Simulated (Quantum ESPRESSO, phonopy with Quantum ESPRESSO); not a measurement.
# HfO2 (Fm-3m): a volume series of phonon spectra, part 6 of 8

Aim: how the vibrations of HfO2 shift with volume, and the expansion that follows.

Quantum ESPRESSO 7.5; DFT PBEsol, scalar-relativistic, plane waves, GBRV ultrasoft pseudopotentials.

So far. Step 5 (Born charges and dielectric tensor): The Born charges sum to zero within 1.2e-4 e; the rest is removed before use. Acoustic frequencies in this log differ from zero by the error of the sum rule, which ph.x does not impose. This version of ph.x has a suspected fault in its gradient-corrected response, so the tensors carry some doubt. Step 6 (Forces on a displaced cell): At this level the gap is 3.77 eV on the k-mesh of the self-consistent run, which can miss the band edges.

### Step 8. Lattice dynamics at this volume, V/V0 1

This step: DFT PBEsol, scalar-relativistic, plane waves, GBRV ultrasoft pseudopotentials (phonopy with Quantum ESPRESSO 4.10.0 / 7.5).

Wall time 2.9 min (8 threads of Arm Neoverse V2, shared host); 20 min of CPU time.

This step gave:

```
point group                  : m-3m
highest frequency            : 700 cm⁻¹
lowest frequency on the path : -212.8 cm⁻¹
```

Phonopy, LO-TO term from ph.x's tensors. Phonon branches along the path, in cm⁻¹:

```tsv
point	branch 1	branch 2	branch 3	branch 4	branch 5	branch 6	branch 7	branch 8	branch 9
Γ	0	0	0	249	249	588	588	588	627
X	-213	101	101	258	314	314	570	570	700
U	34	103	148	219	349	360	553	584	670
jump to K	34	103	148	219	349	360	553	584	670
Γ	0	0	0	249	249	588	588	588	627
L	92	92	196	413	413	510	523	523	596
W	104	186	188	188	188	476	476	640	640
X	-213	101	101	258	314	314	570	570	700
```

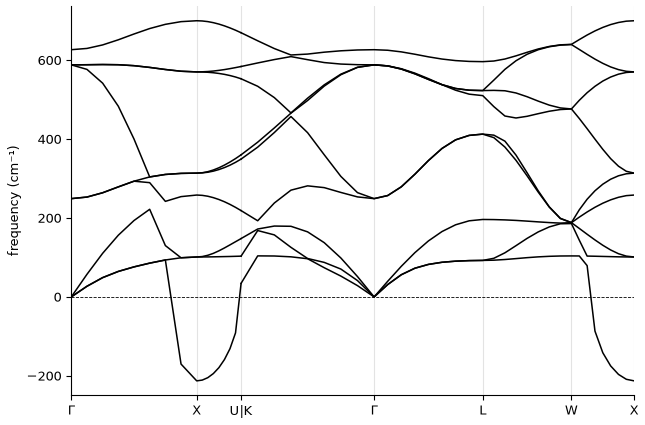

Phonon branches along the path.

The modes has structure finer than the step of the table below, so its rows give means over 100 cm⁻¹, whole bins alone (the curve runs from -217 to 730 cm⁻¹). Peaks (cm⁻¹: height): Hf 98.8: 0.0519, 194.2: 0.0210; O 307.4: 0.0154, 587.5: 0.0295.

Phonopy on the run's constants, 19x19x19 mesh, Gaussian sigma 6.8 cm⁻¹. Table of modes by wavenumber; means over each step; values in 1/cm⁻¹/cell:

```tsv
wavenumber (cm⁻¹)	Hf	O
-100	0	4.4e-4
0	2.4e-4	2.7e-4
100	0.0183	9.5e-4
200	0.0106	0.00273
300	4.2e-4	0.0116
400	9.1e-5	0.0102
500	3.5e-5	0.0102
600	2.6e-4	0.0200
```

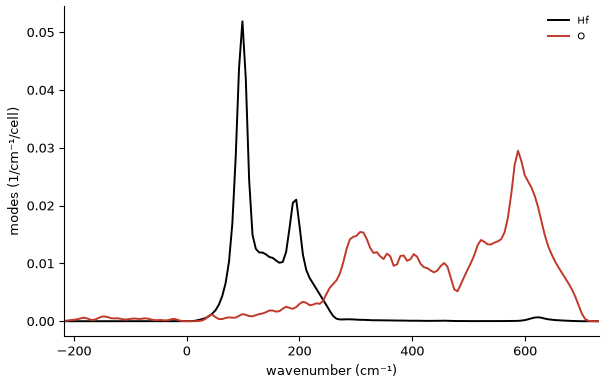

Modes, plotted against wavenumber.

No LO-TO term. The modes at Γ (shares of kinetic energy by element, %):

```tsv
mode	frequency (cm⁻¹)	symmetry	Hf %	O %
1	0.0	T1u	85	15
2	0.0	T1u	85	15
3	0.0	T1u	85	15
4	249.1	T1u	15	85
5	249.1	T1u	15	85
6	249.1	T1u	15	85
7	588.2	T2g	0	100
8	588.2	T2g	0	100
9	588.2	T2g	0	100
```

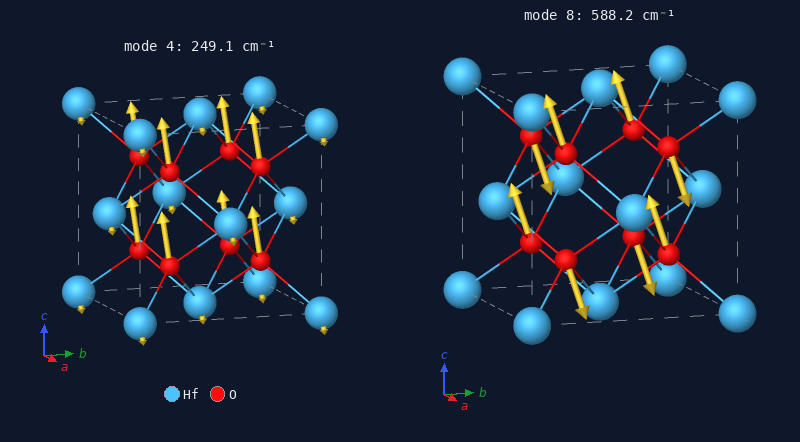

Displacement patterns of modes 4 and 8 at Γ; arrows are exaggerated. Some periodic images of atoms are drawn too.

The lowest frequency on the path is -213 cm⁻¹, so the cell is unstable here and gives no valid free energy.

The time given is that of the 2 pw.x runs on displaced cells behind this step.

### Step 9. Ground state at this cell, V/V0 1.015

A tight ground state at this cell gives the energy of this member; its pressure is the stress at this cutoff, which can carry an offset from the finite basis.

This step: DFT PBEsol, scalar-relativistic, plane waves, GBRV ultrasoft pseudopotentials (Quantum ESPRESSO 7.5).

System of this step: HfO2. It takes space group Fm-3m (No. 225, cubic). The conventional cell has a = 5.054 Å, b = 5.054 Å, c = 5.054 Å, α = 90.00°, β = 90.00°, γ = 90.00°. Nearest to Hf lie 8 O at 2.19 Å. O has 4 Hf at 2.19 Å nearest. Farther neighbours and most contacts between anions are not listed.

scf.in

```
&control
   calculation = 'scf'
   prefix = 'x'
   outdir = './tmp'
   pseudo_dir = './pseudo'
   tprnfor = .true.
   tstress = .true.
/
&system
   ibrav = 0
   nat = 3
   ntyp = 2
   ecutwfc = 45.0
   ecutrho = 270.0
   occupations = 'fixed'
   nbnd = 14
/
&electrons
   conv_thr = 1.0d-12
   mixing_beta = 0.7
   electron_maxstep = 100
/
ATOMIC_SPECIES
 Hf    178.4900  Hf.upf
 O      15.9990  O.upf
CELL_PARAMETERS angstrom
     0.000000000    2.526989505    2.526989505
     2.526989505    0.000000000    2.526989505
     2.526989505    2.526989505    0.000000000
ATOMIC_POSITIONS crystal
 Hf     0.000000000   0.000000000   0.000000000
 O      0.250000000   0.250000000   0.250000000
 O      0.750000000   0.750000000   0.750000000
K_POINTS automatic
 6 6 6 0 0 0
```

Started as:

```bash
> OMP_NUM_THREADS=1 mpirun -n 8 pw.x -nk 8 -in scf.in > scf.out
```

Output:

```text
[banner, memory and clock lines left out]
Program PWSCF v.7.5

     Message from routine setup:
     using ibrav=0 with symmetry is DISCOURAGED, use correct ibrav instead

     G-vector sticks info

     bravais-lattice index     =            0
     lattice parameter (alat)  =       6.7533  a.u.
     unit-cell volume          =     217.7895 (a.u.)^3
     number of atoms/cell      =            3
     number of atomic types    =            2
     number of electrons       =        24.00
[...]
atom    3 type  2   force =    -0.00000000    0.00000000    0.00000000

     Total force =     0.000000     Total SCF correction =     0.000000

     Computing stress (Cartesian axis) and pressure

     negative rho (up, down):  1.170E-01 0.000E+00
          total   stress  (Ry/bohr**3)                   (kbar)     P=      -38.83
[...]
0.00000000  -0.00026397   0.00000000            0.00      -38.83        0.00
   0.00000000   0.00000000  -0.00026397            0.00        0.00      -38.83

     XML data file, charge density, pseudopotentials, collected wavefunctions
[key lines of the parts left out:]
!    total energy              =    -223.48114152 Ry
convergence has been achieved in  19 iterations
```

Wall time 2.8 s (8 MPI ranks); 22 s of CPU time.

At this level the gap is 3.74 eV on the k-mesh of the self-consistent run, which can miss the band edges.

### Step 10. Born charges and dielectric tensor

In a polar crystal the Born charges and ε∞ give the long-range dipole term that a finite supercell misses. They are those of this k-mesh and were not tested on a denser one; where the gap is small they converge slowly, and the LO modes with them.

ph.in

```
phonons
&inputph
   prefix = 'x'
   outdir = './tmp'
   fildyn = 'x.dyn'
   tr2_ph = 1.0d-18
   epsil = .true.
/
0.000000000 0.000000000 0.000000000
```

scf.in is that of step 9.

Started as:

```bash
> OMP_NUM_THREADS=1 mpirun -n 8 ph.x -nk 8 -in ph.in > ph.out
```

Output:

```text
[banner, memory and clock lines left out]
Program PHONON v.7.5

     ./tmp/x.save/

     IMPORTANT: XC functional enforced from input :
     Exchange-correlation= PBESOL
                           (   1   4  10   8   0   0   0)
     Any further DFT definition will be discarded
     Please, verify this is what you really want

     G-vector sticks info

     negative rho (up, down):  1.170E-01 0.000E+00
     Reading collected, re-writing distributed wavefunctions in ./tmp/

     Number and degeneracy of irreps per q-point
[...]
freq (    1) =      -0.452675 [THz] =     -15.099602 [cm-1]
     freq (    2) =      -0.452675 [THz] =     -15.099602 [cm-1]
     freq (    3) =      -0.452675 [THz] =     -15.099602 [cm-1]
[...]
freq (    8) =      17.229054 [THz] =     574.699396 [cm-1]
     freq (    9) =      17.229054 [THz] =     574.699396 [cm-1]
 **************************************************************************

     Mode symmetry, O_h (m-3m)  point group:

     freq (   1-   3) =        -15.1  [cm-1]   --> T_1u G_15  G_4- I
     freq (   4-   6) =        232.6  [cm-1]   --> T_1u G_15  G_4- I
     freq (   7-   9) =        574.7  [cm-1]   --> T_2g G_25' G_5+ R
```

Wall time 38 s (8 MPI ranks); 5.1 min of CPU time.

ε∞:

```
5.27 0.00 0.00
0.00 5.27 0.00
0.00 0.00 5.27
```

The Born charges sum to zero within 1.3e-4 e; the rest is removed before use. Acoustic frequencies in this log differ from zero by the error of the sum rule, which ph.x does not impose. This version of ph.x has a suspected fault in its gradient-corrected response, so the tensors carry some doubt.

### Step 11. Forces on a displaced cell

One atom (for the harmonic constants) or a pair of atoms (for the cubic ones) is moved by a few hundredths of an ångström; the forces on all atoms give a column of force constants. The threshold is tight because the forces are small.

System of this step: HfO2. Symmetry: Imm2, No. 44, orthorhombic system. Conventional cell: a = 7.147 Å, b = 10.108 Å, c = 7.147 Å, α = 90.00°, β = 90.00°, γ = 90.00°. Hf has 8 O at 2.17 to 2.20 Å nearest. Hf has 8 O at 2.19 Å nearest. Nearest to Hf lie 8 O at 2.19 Å. O has 4 Hf at 2.17 to 2.19 Å nearest. Farther neighbours and most contacts between anions are not listed.

disp-00001.in

```
&control
   calculation = 'scf'
   prefix = 'x'
   outdir = './tmp'
   pseudo_dir = './pseudo'
   tprnfor = .true.
   disk_io = 'none'
/
&system
   ibrav = 0
   nat = 24
   ntyp = 2
   ecutwfc = 45.0
   ecutrho = 270.0
   occupations = 'fixed'
   nbnd = 98
/
&electrons
   conv_thr = 1.0d-11
   mixing_beta = 0.7
   electron_maxstep = 100
/
ATOMIC_SPECIES
 Hf    178.4900  Hf.upf
 O      15.9990  O.upf
CELL_PARAMETERS angstrom
     0.000000000    5.053979010    5.053979010
     5.053979010    0.000000000    5.053979010
     5.053979010    5.053979010    0.000000000
ATOMIC_POSITIONS crystal
 Hf     0.002798218   0.000000000   0.000000000
 Hf     0.500000000   0.000000000   0.000000000
 Hf     0.000000000   0.500000000   0.000000000
 Hf     0.500000000   0.500000000   0.000000000
 Hf     0.000000000   0.000000000   0.500000000
 Hf     0.500000000   0.000000000   0.500000000
 Hf     0.000000000   0.500000000   0.500000000
 Hf     0.500000000   0.500000000   0.500000000
 O      0.125000000   0.125000000   0.125000000
 O      0.625000000   0.125000000   0.125000000
 O      0.125000000   0.625000000   0.125000000
 O      0.625000000   0.625000000   0.125000000
 O      0.125000000   0.125000000   0.625000000
 O      0.625000000   0.125000000   0.625000000
 O      0.125000000   0.625000000   0.625000000
 O      0.625000000   0.625000000   0.625000000
 O      0.375000000   0.375000000   0.375000000
 O      0.875000000   0.375000000   0.375000000
 O      0.375000000   0.875000000   0.375000000
 O      0.875000000   0.875000000   0.375000000
 O      0.375000000   0.375000000   0.875000000
 O      0.875000000   0.375000000   0.875000000
 O      0.375000000   0.875000000   0.875000000
 O      0.875000000   0.875000000   0.875000000
K_POINTS automatic
 3 3 3 0 0 0
```

Started as:

```bash
> OMP_NUM_THREADS=1 mpirun -n 4 pw.x -nk 4 -in disp-00001.in > disp-00001.out
```

Output:

```text
[banner, memory and clock lines left out]
Program PWSCF v.7.5

     Message from routine setup:
     using ibrav=0 with symmetry is DISCOURAGED, use correct ibrav instead

     G-vector sticks info

     bravais-lattice index     =            0
     lattice parameter (alat)  =      13.5066  a.u.
     unit-cell volume          =    1742.3159 (a.u.)^3
     number of atoms/cell      =           24
     number of atomic types    =            2
     number of electrons       =       192.00
[...]
atom    1 type  1   force =     0.00000000   -0.00797018   -0.00797018
     atom    2 type  1   force =    -0.00000000    0.00494129    0.00494129
     atom    3 type  1   force =     0.00240767   -0.00246299    0.00253298
[...]
atom   23 type  2   force =     0.00041756    0.00046068    0.00046068
     atom   24 type  2   force =    -0.00058513    0.00026807    0.00026807

     Total force =     0.016157     Total SCF correction =     0.000007
     Message from routine punch:
     Nothing written, as per user request (disk_io='none')
[key lines of the parts left out:]
!    total energy              =   -1787.84891931 Ry
convergence has been achieved in  18 iterations
```

Elapsed: 2.1 min, on 4 MPI ranks; 8.2 min of CPU time.

### Step 12. Phonons, V/V0 1.015

This step: DFT PBEsol, scalar-relativistic, plane waves, GBRV ultrasoft pseudopotentials (phonopy with Quantum ESPRESSO 4.10.0 / 7.5).

The job ended after 2.8 min (8 threads; 19 min of CPU time).

Phonopy, LO-TO term from ph.x's tensors. The phonon branches at the labelled points (cm⁻¹):

```tsv
point	branch 1	branch 2	branch 3	branch 4	branch 5	branch 6	branch 7	branch 8	branch 9
Γ	0	0	0	233	233	575	575	575	616
X	-223	95	95	254	300	300	558	558	687
U	-67	98	142	213	336	348	540	572	657
jump to K	-66	98	142	213	336	348	540	572	657
Γ	0	0	0	233	233	575	575	575	616
L	88	88	188	400	400	500	510	510	584
W	97	167	170	183	183	464	464	627	628
X	-223	95	95	254	300	300	558	558	687
```

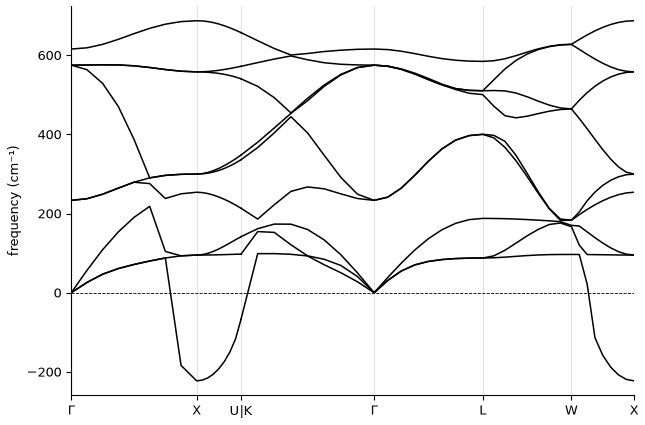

Phonon branches along the path.

The lowest frequency on the path is -223 cm⁻¹, so the cell is unstable here and gives no valid free energy. The highest zone-centre mode (no LO–TO term) moved by -2.3 % for a volume change of +1.5 %.

The time given is that of the 2 pw.x runs on displaced cells behind this step.

### Step 13. Self-consistent run, V/V0 0.985

A tight ground state at this cell gives the energy of this member; its pressure is the stress at this cutoff, which can carry an offset from the finite basis.

This step: DFT PBEsol, scalar-relativistic, plane waves, GBRV ultrasoft pseudopotentials (Quantum ESPRESSO 7.5).

System of this step: HfO2. The structure is cubic, space group Fm-3m (No. 225). The conventional cell has a = 5.004 Å, b = 5.004 Å, c = 5.004 Å, α = 90.00°, β = 90.00°, γ = 90.00°. Hf has 8 O at 2.17 Å nearest. Nearest to O lie 4 Hf at 2.17 Å. Farther neighbours and most contacts between anions are not listed.

Edit scf.in of step 10 so:

```diff
@@ -26,5 +26,5 @@
 CELL_PARAMETERS angstrom
-     0.000000000    2.526989505    2.526989505
-     2.526989505    0.000000000    2.526989505
-     2.526989505    2.526989505    0.000000000
+     0.000000000    2.501843663    2.501843663
+     2.501843663    0.000000000    2.501843663
+     2.501843663    2.501843663    0.000000000
 ATOMIC_POSITIONS crystal
```

Started as:

```bash
> OMP_NUM_THREADS=1 mpirun -n 8 pw.x -nk 8 -in scf.in > scf.out
```

Output:

```text
[banner, memory and clock lines left out]
Program PWSCF v.7.5

     Message from routine setup:
     using ibrav=0 with symmetry is DISCOURAGED, use correct ibrav instead

     G-vector sticks info

     bravais-lattice index     =            0
     lattice parameter (alat)  =       6.6861  a.u.
     unit-cell volume          =     211.3524 (a.u.)^3
     number of atoms/cell      =            3
     number of atomic types    =            2
     number of electrons       =        24.00
[...]
atom    3 type  2   force =     0.00000000   -0.00000000   -0.00000000

     Total force =     0.000000     Total SCF correction =     0.000000

     Computing stress (Cartesian axis) and pressure

     negative rho (up, down):  1.169E-01 0.000E+00
          total   stress  (Ry/bohr**3)                   (kbar)     P=       42.59
[...]
-0.00000000   0.00028949  -0.00000000           -0.00       42.59       -0.00
  -0.00000000  -0.00000000   0.00028949           -0.00       -0.00       42.59

     XML data file, charge density, pseudopotentials, collected wavefunctions
[key lines of the parts left out:]
!    total energy              =    -223.48097012 Ry
convergence has been achieved in  17 iterations
```

Elapsed: 2.7 s, on 8 MPI ranks; 21 s of CPU time.

The run ends at a pressure of 4.26 GPa.

### Step 14. Born charges and dielectric tensor

In a polar crystal the Born charges and ε∞ give the long-range dipole term that a finite supercell misses. They are those of this k-mesh and were not tested on a denser one; where the gap is small they converge slowly, and the LO modes with them.

ph.in is that of step 10.

scf.in is that of step 13.

Started as:

```bash
> OMP_NUM_THREADS=1 mpirun -n 8 ph.x -nk 8 -in ph.in > ph.out
```

Output:

```text
[banner, memory and clock lines left out]
Program PHONON v.7.5

     ./tmp/x.save/

     IMPORTANT: XC functional enforced from input :
     Exchange-correlation= PBESOL
                           (   1   4  10   8   0   0   0)
     Any further DFT definition will be discarded
     Please, verify this is what you really want

     G-vector sticks info

     negative rho (up, down):  1.169E-01 0.000E+00
     Reading collected, re-writing distributed wavefunctions in ./tmp/

     Number and degeneracy of irreps per q-point
[...]
freq (    1) =      -0.440134 [THz] =     -14.681291 [cm-1]
     freq (    2) =      -0.440134 [THz] =     -14.681291 [cm-1]
     freq (    3) =      -0.440134 [THz] =     -14.681291 [cm-1]
[...]
freq (    8) =      18.041190 [THz] =     601.789314 [cm-1]
     freq (    9) =      18.041190 [THz] =     601.789314 [cm-1]
 **************************************************************************

     Mode symmetry, O_h (m-3m)  point group:

     freq (   1-   3) =        -14.7  [cm-1]   --> T_1u G_15  G_4- I
     freq (   4-   6) =        264.1  [cm-1]   --> T_1u G_15  G_4- I
     freq (   7-   9) =        601.8  [cm-1]   --> T_2g G_25' G_5+ R
```

Elapsed: 38 s, on 8 MPI ranks.

The Born charges sum to zero within 1.6e-4 e; the rest is removed before use. Acoustic frequencies in this log differ from zero by the error of the sum rule, which ph.x does not impose. This version of ph.x has a suspected fault in its gradient-corrected response, so the tensors carry some doubt.

### Step 15. Forces on a displaced cell

One atom (for the harmonic constants) or a pair of atoms (for the cubic ones) is moved by a few hundredths of an ångström; the forces on all atoms give a column of force constants. The threshold is tight because the forces are small.

System of this step: HfO2. It takes space group Imm2 (No. 44, orthorhombic). Conventional cell: a = 7.076 Å, b = 10.007 Å, c = 7.076 Å, α = 90.00°, β = 90.00°, γ = 90.00°. Hf has 8 O at 2.15 to 2.18 Å nearest. Nearest to Hf lie 8 O at 2.17 Å. Nearest to O lie 4 Hf at 2.15 to 2.17 Å. Farther neighbours and most contacts between anions are not listed.

Edit disp-00001.in of step 11 so:

```diff
@@ -26,7 +26,7 @@
 CELL_PARAMETERS angstrom
-     0.000000000    5.053979010    5.053979010
-     5.053979010    0.000000000    5.053979010
-     5.053979010    5.053979010    0.000000000
+     0.000000000    5.003687325    5.003687325
+     5.003687325    0.000000000    5.003687325
+     5.003687325    5.003687325    0.000000000
 ATOMIC_POSITIONS crystal
- Hf     0.002798218   0.000000000   0.000000000
+ Hf     0.002826343   0.000000000   0.000000000
  Hf     0.500000000   0.000000000   0.000000000
```

Started as:

```bash
> OMP_NUM_THREADS=1 mpirun -n 4 pw.x -nk 4 -in disp-00001.in > disp-00001.out
```

Output:

```text
[banner, memory and clock lines left out]
Program PWSCF v.7.5

     Message from routine setup:
     using ibrav=0 with symmetry is DISCOURAGED, use correct ibrav instead

     G-vector sticks info

     bravais-lattice index     =            0
     lattice parameter (alat)  =      13.3722  a.u.
     unit-cell volume          =    1690.8189 (a.u.)^3
     number of atoms/cell      =           24
     number of atomic types    =            2
     number of electrons       =       192.00
[...]
atom    1 type  1   force =    -0.00000000   -0.00908457   -0.00908457
     atom    2 type  1   force =     0.00000000    0.00514660    0.00514660
     atom    3 type  1   force =     0.00251190   -0.00253871    0.00263402
[...]
atom   23 type  2   force =     0.00013813    0.00072092    0.00072092
     atom   24 type  2   force =    -0.00033029    0.00050848    0.00050848

     Total force =     0.017609     Total SCF correction =     0.000003
     Message from routine punch:
     Nothing written, as per user request (disk_io='none')
[key lines of the parts left out:]
!    total energy              =   -1787.84751837 Ry
convergence has been achieved in  18 iterations
```

Wall time 2 min (4 MPI ranks).

### Step 16. Lattice dynamics at this volume, V/V0 0.985

This step: DFT PBEsol, scalar-relativistic, plane waves, GBRV ultrasoft pseudopotentials (phonopy with Quantum ESPRESSO 4.10.0 / 7.5).

The job ended after 3 min (8 threads; 20 min of CPU time).

The lowest frequency on the path is -202 cm⁻¹, so the cell is unstable here and gives no valid free energy. The highest zone-centre mode (no LO–TO term) moved by +2.3 % for a volume change of -1.5 %.

The time given is that of the 2 pw.x runs on displaced cells behind this step.

### Step 17. Ground state at this cell, V/V0 1.03

A tight ground state at this cell gives the energy of this member; its pressure is the stress at this cutoff, which can carry an offset from the finite basis.

This step: DFT PBEsol, scalar-relativistic, plane waves, GBRV ultrasoft pseudopotentials (Quantum ESPRESSO 7.5).

System of this step: HfO2. It takes space group Fm-3m (No. 225, cubic). The conventional cell has a = 5.079 Å, b = 5.079 Å, c = 5.079 Å, α = 90.00°, β = 90.00°, γ = 90.00°. Nearest to Hf lie 8 O at 2.20 Å. Nearest to O lie 4 Hf at 2.20 Å. Farther neighbours and most contacts between anions are not listed.

Edit scf.in of step 14 so:

```diff
@@ -26,5 +26,5 @@
 CELL_PARAMETERS angstrom
-     0.000000000    2.501843663    2.501843663
-     2.501843663    0.000000000    2.501843663
-     2.501843663    2.501843663    0.000000000
+     0.000000000    2.539376906    2.539376906
+     2.539376906    0.000000000    2.539376906
+     2.539376906    2.539376906    0.000000000
 ATOMIC_POSITIONS crystal
```

Started as:

```bash
> OMP_NUM_THREADS=1 mpirun -n 8 pw.x -nk 8 -in scf.in > scf.out
```

Output:

```text
[banner, memory and clock lines left out]
Program PWSCF v.7.5

     Message from routine setup:
     using ibrav=0 with symmetry is DISCOURAGED, use correct ibrav instead

     G-vector sticks info

     bravais-lattice index     =            0
     lattice parameter (alat)  =       6.7864  a.u.
     unit-cell volume          =     221.0081 (a.u.)^3
     number of atoms/cell      =            3
     number of atomic types    =            2
     number of electrons       =        24.00
[...]
atom    3 type  2   force =    -0.00000000    0.00000000    0.00000000

     Total force =     0.000000     Total SCF correction =     0.000000

     Computing stress (Cartesian axis) and pressure

     negative rho (up, down):  1.171E-01 0.000E+00
          total   stress  (Ry/bohr**3)                   (kbar)     P=      -74.97
[...]
-0.00000000  -0.00050965  -0.00000000           -0.00      -74.97       -0.00
  -0.00000000  -0.00000000  -0.00050965           -0.00       -0.00      -74.97

     XML data file, charge density, pseudopotentials, collected wavefunctions
[key lines of the parts left out:]
!    total energy              =    -223.47997137 Ry
convergence has been achieved in  14 iterations
```

It took 2.5 s on 8 MPI ranks; 19 s of CPU time.

The run ends at a pressure of -7.50 GPa.

[end of part 6 of 8]

[Logs are printed without paths, hosts, clocks, repeated set-up lines and the standing remarks that a program may print on its own settings, such as how far it seeks lower states.]

[Hosts, paths, dates, database ids (printed as entryN), source tags and the programs' standing remarks are cut or masked in the printed files.]

[A step with changed settings may run another functional than the one named; its input shows which.]

[Of the runs on displaced cells, only some may be shown.]
